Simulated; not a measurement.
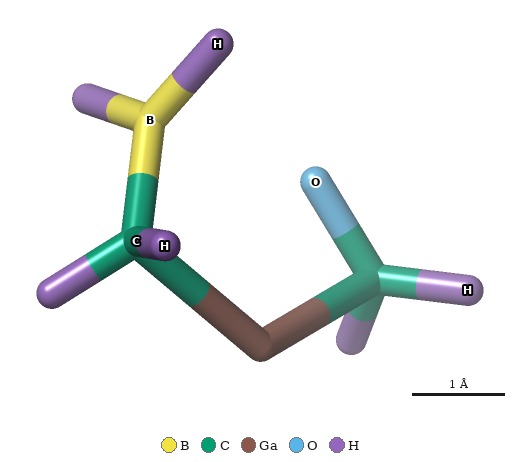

**Figure 1.** The structure as given in the input (stick view, seen at a tilt). Sticks mark near contacts.

**C2H6BGaO: molecular dynamics (part 1 of 2)**

- system: C2H6BGaO
- method: RKS r2SCAN-d4/def2-SVP

The geometry comes from this level: PBE0-D4/def2-TZVP.

## The program's output
```
Functional definition: r2SCAN
  name "r2SCAN"
  cite "Furness, Kaplan, Ning, Perdew & Sun, J. Phys. Chem. Lett. 11, 8208 (2020) doi:10.1021/acs.jpclett.0c02405"
  cite "Furness, Kaplan, Ning, Perdew & Sun, J. Phys. Chem. Lett. 11, 9248 (2020) doi:10.1021/acs.jpclett.0c03077"
  parent r2scan
  parameter k0 = 0.174
  parameter k1 = 0.065
  parameter a1 = 4.9479
  exchange = r2scan_x(k0 = k0, k1 = k1, a1 = a1)
  correlation = r2scan_c
1316 factors; their error is unknown
mean field evaluation 1: about -57241.6293 eV, gradient 7.9e1 eV
mean field evaluation 2: about -57088.0752 eV, gradient 2.2e2 eV
mean field evaluation 4: about -57254.8651 eV, gradient 3.5e1 eV
mean field evaluation 8: about -57258.0996 eV, gradient 4.0e-1 eV
mean field evaluation 16: about -57258.0544 eV, gradient 2.4e-3 eV
mean field -57258.05443828 eV, -2104.1946897035 hartree, gradient 5.8e-5 eV, S^2 0.000000; 0 other end points of the search recorded, 0 dependent functions left out
the calculation of the forces begins
reference -57258.05444965 eV, -2104.1946901212 hartree; 31, 31 occupied and 87, 87 virtual orbitals, 1316 factors
md step     0: t =     0.00 fs  T =   272.7 K  F+E_penalty+E_count = -57258.10994057 eV  E_kin = 0.387780 eV  (31 SCF iters)
these checks for a lower state are left out or cut short: starts, cluster_reference, orbital_swaps, neighbouring_geometries, increment
1316 factors; their error is unknown
mean field -57258.05583052 eV, -2104.1947408673 hartree, gradient 2.5e-5 eV, S^2 0.000000; 0 other end points of the search recorded, 0 dependent functions left out
[... from here on the field's lines of each further geometry are left out, up to the last ...]
md step     1: t =     0.50 fs  T =   282.6 K  F+E_penalty+E_count = -57258.11131340 eV  E_kin = 0.401785 eV  (32 SCF iters)
md step     2: t =     1.00 fs  T =   270.0 K  F+E_penalty+E_count = -57258.10427772 eV  E_kin = 0.383920 eV  (32 SCF iters)
md step     3: t =     1.50 fs  T =   263.8 K  F+E_penalty+E_count = -57258.09057390 eV  E_kin = 0.375152 eV  (32 SCF iters)
md step     4: t =     2.00 fs  T =   241.1 K  F+E_penalty+E_count = -57258.07138126 eV  E_kin = 0.342873 eV  (32 SCF iters)
md step     5: t =     2.50 fs  T =   238.2 K  F+E_penalty+E_count = -57258.04794584 eV  E_kin = 0.338729 eV  (32 SCF iters)
md step     6: t =     3.00 fs  T =   213.3 K  F+E_penalty+E_count = -57258.02256288 eV  E_kin = 0.303289 eV  (32 SCF iters)
md step     7: t =     3.50 fs  T =   201.6 K  F+E_penalty+E_count = -57257.99791423 eV  E_kin = 0.286598 eV  (33 SCF iters)
md step     8: t =     4.00 fs  T =   192.9 K  F+E_penalty+E_count = -57257.97430172 eV  E_kin = 0.274348 eV  (33 SCF iters)
md step     9: t =     4.50 fs  T =   174.6 K  F+E_penalty+E_count = -57257.95346681 eV  E_kin = 0.248237 eV  (33 SCF iters)
md step    10: t =     5.00 fs  T =   159.9 K  F+E_penalty+E_count = -57257.93723772 eV  E_kin = 0.227371 eV  (32 SCF iters)
md step    11: t =     5.50 fs  T =   146.6 K  F+E_penalty+E_count = -57257.92418025 eV  E_kin = 0.208476 eV  (33 SCF iters)
md step    12: t =     6.00 fs  T =   139.6 K  F+E_penalty+E_count = -57257.91443875 eV  E_kin = 0.198443 eV  (34 SCF iters)
md step    13: t =     6.50 fs  T =   134.7 K  F+E_penalty+E_count = -57257.90760690 eV  E_kin = 0.191545 eV  (34 SCF iters)
md step    14: t =     7.00 fs  T =   128.3 K  F+E_penalty+E_count = -57257.90348684 eV  E_kin = 0.182495 eV  (34 SCF iters)
md step    15: t =     7.50 fs  T =   132.9 K  F+E_penalty+E_count = -57257.90298368 eV  E_kin = 0.188926 eV  (34 SCF iters)
md step    16: t =     8.00 fs  T =   137.5 K  F+E_penalty+E_count = -57257.90594516 eV  E_kin = 0.195555 eV  (34 SCF iters)
md step    17: t =     8.50 fs  T =   152.6 K  F+E_penalty+E_count = -57257.91118630 eV  E_kin = 0.217035 eV  (34 SCF iters)
md step    18: t =     9.00 fs  T =   159.7 K  F+E_penalty+E_count = -57257.91904714 eV  E_kin = 0.227104 eV  (33 SCF iters)
md step    19: t =     9.50 fs  T =   159.0 K  F+E_penalty+E_count = -57257.93063586 eV  E_kin = 0.226125 eV  (32 SCF iters)
the calculation of the forces begins
reference -57257.88955173 eV, -2104.1886302348 hartree; 31, 31 occupied and 87, 87 virtual orbitals, 1316 factors
1316 factors; their error is unknown
mean field evaluation 192: about -57257.9379 eV, gradient 4.4e-1 eV
mean field -57257.88954028 eV, -2104.1886298137 hartree, gradient 2.3e-5 eV, S^2 0.000000; 1 other end points of the search recorded, 0 dependent functions left out
the calculation of the forces begins
reference -57257.88955173 eV, -2104.1886302348 hartree; 31, 31 occupied and 87, 87 virtual orbitals, 1316 factors
md step    20: t =    10.00 fs  T =   156.9 K  F+E_penalty+E_count = -57257.94485958 eV  E_kin = 0.223036 eV  (33 SCF iters)
```

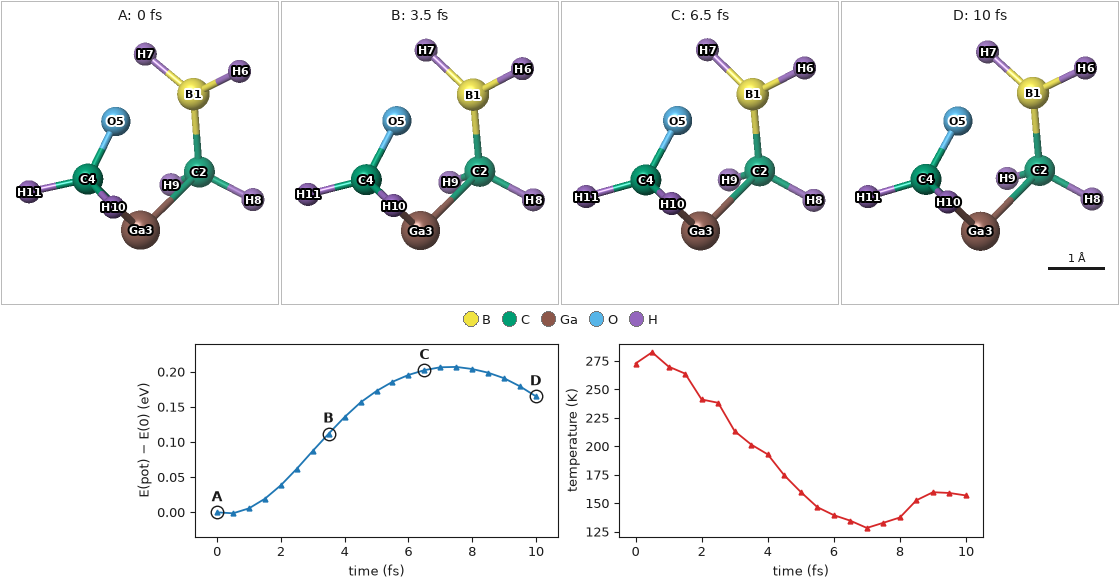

**Figure 2.** Frames of the molecular dynamics (ball-and-stick, seen at an oblique angle) above the curves, on which the letters mark them. The trajectory kept here has 21 frames over 10 fs. The temperature starts at 273 K, ranges from 128 to 283 K and averages 146 K over the second half. The potential energy ends 0.165 eV above its first value. After an unweighted best fit of the last frame on the first, the root-mean-square displacement is 0.09 Å, and H6 has moved furthest (0.16 Å).

```
Total energy: -57257.94487104 eV, -2104.1906631816 hartree
Atom 0 at    -0.579875     0.959110     1.088030 Å, force    -1.161772    -0.051786     0.091429 eV/Å
Atom 1 at    -0.351357    -0.487338     1.516036 Å, force     0.716594    -0.073486    -0.760997 eV/Å
Atom 2 at     0.414188    -1.318214    -0.205447 Å, force    -0.286931     0.449492     0.113710 eV/Å
Atom 3 at     0.737872    -0.116722    -2.009857 Å, force    -0.637988     1.097914     1.649192 eV/Å
Atom 4 at     0.202360     0.805172    -1.247335 Å, force     1.178539    -1.235107    -0.815530 eV/Å
Atom 5 at    -1.712872     1.306297     0.831079 Å, force     0.081501     0.006801    -0.303292 eV/Å
Atom 6 at     0.220584     1.794611     1.304038 Å, force     0.676788     0.435410    -0.022869 eV/Å
Atom 7 at    -1.171809    -1.147952     1.777929 Å, force    -0.466875    -0.249525     0.083508 eV/Å
Atom 8 at     0.488833    -0.604404     2.196447 Å, force     0.428231    -0.323003     0.394755 eV/Å
Atom 9 at     0.144944    -0.516894    -2.822112 Å, force    -0.547976    -0.532274    -0.665640 eV/Å
Atom 10 at     1.829520    -0.278707    -2.166122 Å, force     0.019888     0.475563     0.235735 eV/Å
Dipole moment:     0.283267    -0.717133    -0.179799 e Å
```

## Trajectory as extended XYZ (Å, eV, eV/Å), 19 of the 21 frames kept, from step=0 to step=20
```
11
Properties=species:S:1:pos:R:3:forces:R:3 step=0 time_fs=0.0 energy=-57258.10994 temperature=272.7
B    -0.6331    0.9009    1.0893    0.0257   0.0041  -0.0812
C    -0.3678   -0.5490    1.4914    0.0853   0.0045  -0.2450
Ga    0.4338   -1.2997   -0.2015   -0.0104   0.0395   0.0003
C     0.7257   -0.0949   -1.9990   -0.0420  -0.0879   0.1928
O     0.2194    0.8082   -1.2755   -0.1969   0.2930   0.3265
H    -1.6979    1.2137    0.6418   -0.2664   0.0815  -0.0883
H     0.1903    1.7426    1.3019    0.1918   0.2101   0.0718
H    -1.2238   -1.2104    1.6530   -0.2549  -0.2101   0.0398
H     0.4167   -0.7513    2.2263    0.2437  -0.0700   0.2132
H     0.1229   -0.6170   -2.7597   -0.1771  -0.2129  -0.3162
H     1.8138   -0.1431   -2.1679    0.4011  -0.0517  -0.1137
11
Properties=species:S:1:pos:R:3:forces:R:3 step=1 time_fs=0.5 energy=-57258.11131 temperature=282.6
B    -0.6292    0.9011    1.0888   -0.0161   0.2632  -0.0824
C    -0.3675   -0.5454    1.4921    0.3178  -0.0963  -0.1006
Ga    0.4330   -1.3007   -0.2019   -0.0268   0.0790  -0.0099
C     0.7287   -0.0970   -2.0022   -0.5865   0.0491   0.3241
O     0.2177    0.8093   -1.2730    0.0188   0.0027   0.1123
H    -1.7010    1.2209    0.6558   -0.2123   0.0447  -0.0905
H     0.1905    1.7549    1.3006    0.1277   0.0748   0.0429
H    -1.2196   -1.2056    1.6675   -0.3061  -0.2310   0.0236
H     0.4230   -0.7434    2.2297    0.1330  -0.0432   0.0819
H     0.1138   -0.6139   -2.7677    0.0029  -0.1099  -0.1554
H     1.8115   -0.1510   -2.1667    0.5476  -0.0331  -0.1461
11
Properties=species:S:1:pos:R:3:forces:R:3 step=2 time_fs=1.0 energy=-57258.10428 temperature=270.0
B    -0.6252    0.9014    1.0884   -0.0744   0.5001  -0.0805
C    -0.3672   -0.5420    1.4930    0.5400  -0.2159   0.0612
Ga    0.4322   -1.3016   -0.2022   -0.0442   0.1178  -0.0199
C     0.7314   -0.0993   -2.0054   -1.0465   0.1877   0.4581
O     0.2158    0.8104   -1.2705    0.2299  -0.2783  -0.0981
H    -1.7040    1.2283    0.6701   -0.1536   0.0058  -0.0933
H     0.1904    1.7668    1.2998    0.0781  -0.0472   0.0164
H    -1.2159   -1.2021    1.6817   -0.3266  -0.2270   0.0036
H     0.4302   -0.7364    2.2339   -0.0011  -0.0121  -0.0683
H     0.1056   -0.6104   -2.7759    0.1668  -0.0218  -0.0121
H     1.8111   -0.1602   -2.1650    0.6315  -0.0092  -0.1671
11
Properties=species:S:1:pos:R:3:forces:R:3 step=3 time_fs=1.5 energy=-57258.09057 temperature=263.8
B    -0.6210    0.9021    1.0880   -0.1457   0.7180  -0.0765
C    -0.3669   -0.5387    1.4939    0.7267  -0.3600   0.2310
Ga    0.4313   -1.3026   -0.2025   -0.0625   0.1540  -0.0286
C     0.7338   -0.1017   -2.0083   -1.3920   0.3199   0.5795
O     0.2138    0.8114   -1.2679    0.4230  -0.5369  -0.2921
H    -1.7066    1.2363    0.6842   -0.0933  -0.0339  -0.0970
H     0.1903    1.7778    1.2999    0.0425  -0.1548  -0.0085
H    -1.2131   -1.1997    1.6957   -0.3107  -0.1936  -0.0257
H     0.4374   -0.7303    2.2382   -0.1385   0.0198  -0.2193
H     0.0980   -0.6066   -2.7839    0.3183   0.0522   0.1155
H     1.8130   -0.1693   -2.1629    0.6322   0.0152  -0.1784
11
Properties=species:S:1:pos:R:3:forces:R:3 step=4 time_fs=2.0 energy=-57258.07138 temperature=241.1
B    -0.6166    0.9029    1.0878   -0.2263   0.9313  -0.0720
C    -0.3665   -0.5353    1.4946    0.8524  -0.5104   0.3726
Ga    0.4305   -1.3037   -0.2028   -0.0792   0.1877  -0.0354
C     0.7360   -0.1040   -2.0107   -1.6461   0.4271   0.6612
O     0.2123    0.8125   -1.2655    0.5967  -0.7710  -0.4671
H    -1.7087    1.2450    0.6982   -0.0285  -0.0750  -0.1015
H     0.1905    1.7883    1.3011    0.0111  -0.2571  -0.0337
H    -1.2105   -1.1983    1.7087   -0.2739  -0.1407  -0.0603
H     0.4431   -0.7234    2.2419   -0.2372   0.0388  -0.3344
H     0.0906   -0.6032   -2.7921    0.4728   0.1279   0.2506
H     1.8169   -0.1784   -2.1606    0.5581   0.0415  -0.1800
11
Properties=species:S:1:pos:R:3:forces:R:3 step=6 time_fs=3.0 energy=-57258.02256 temperature=213.3
B    -0.6080    0.9053    1.0874   -0.3679   1.3289  -0.0506
C    -0.3660   -0.5283    1.4957    0.9832  -0.8209   0.6051
Ga    0.4287   -1.3057   -0.2032   -0.1073   0.2475  -0.0444
C     0.7401   -0.1083   -2.0149   -1.8560   0.6083   0.8116
O     0.2096    0.8142   -1.2612    0.8971  -1.1628  -0.7653
H    -1.7122    1.2608    0.7248    0.0910  -0.1399  -0.1185
H     0.1938    1.8079    1.3047   -0.0661  -0.4613  -0.0880
H    -1.2050   -1.1991    1.7322   -0.1634   0.0097  -0.1449
H     0.4504   -0.7080    2.2487   -0.3517   0.0523  -0.4941
H     0.0811   -0.5958   -2.8065    0.6916   0.2222   0.4402
H     1.8293   -0.1984   -2.1567    0.2495   0.1162  -0.1512
11
Properties=species:S:1:pos:R:3:forces:R:3 step=7 time_fs=3.5 energy=-57257.99791 temperature=201.6
B    -0.6044    0.9072    1.0871   -0.4375   1.5039  -0.0417
C    -0.3657   -0.5243    1.4962    0.9604  -0.9891   0.6799
Ga    0.4277   -1.3068   -0.2033   -0.1220   0.2752  -0.0460
C     0.7417   -0.1101   -2.0165   -1.8016   0.6917   0.8877
O     0.2081    0.8148   -1.2593    1.0236  -1.3142  -0.8795
H    -1.7139    1.2679    0.7363    0.1480  -0.1663  -0.1268
H     0.1956    1.8170    1.3069   -0.1009  -0.5496  -0.1140
H    -1.2034   -1.2003    1.7429   -0.0697   0.1142  -0.1959
H     0.4530   -0.6993    2.2496   -0.3612   0.0439  -0.5199
H     0.0791   -0.5902   -2.8116    0.7377   0.2250   0.4737
H     1.8374   -0.2084   -2.1564    0.0231   0.1653  -0.1175
```

Timing: the run behind this (11 atoms in its input) took 24 s of wall time on 4 threads of Intel Xeon 6975P-C. Launch command: `dft run in.yaml --threads 4 --pin off --events-out ev --progress --plain --max-ram 10444MiB`. The host was shared, and the program was a development build.
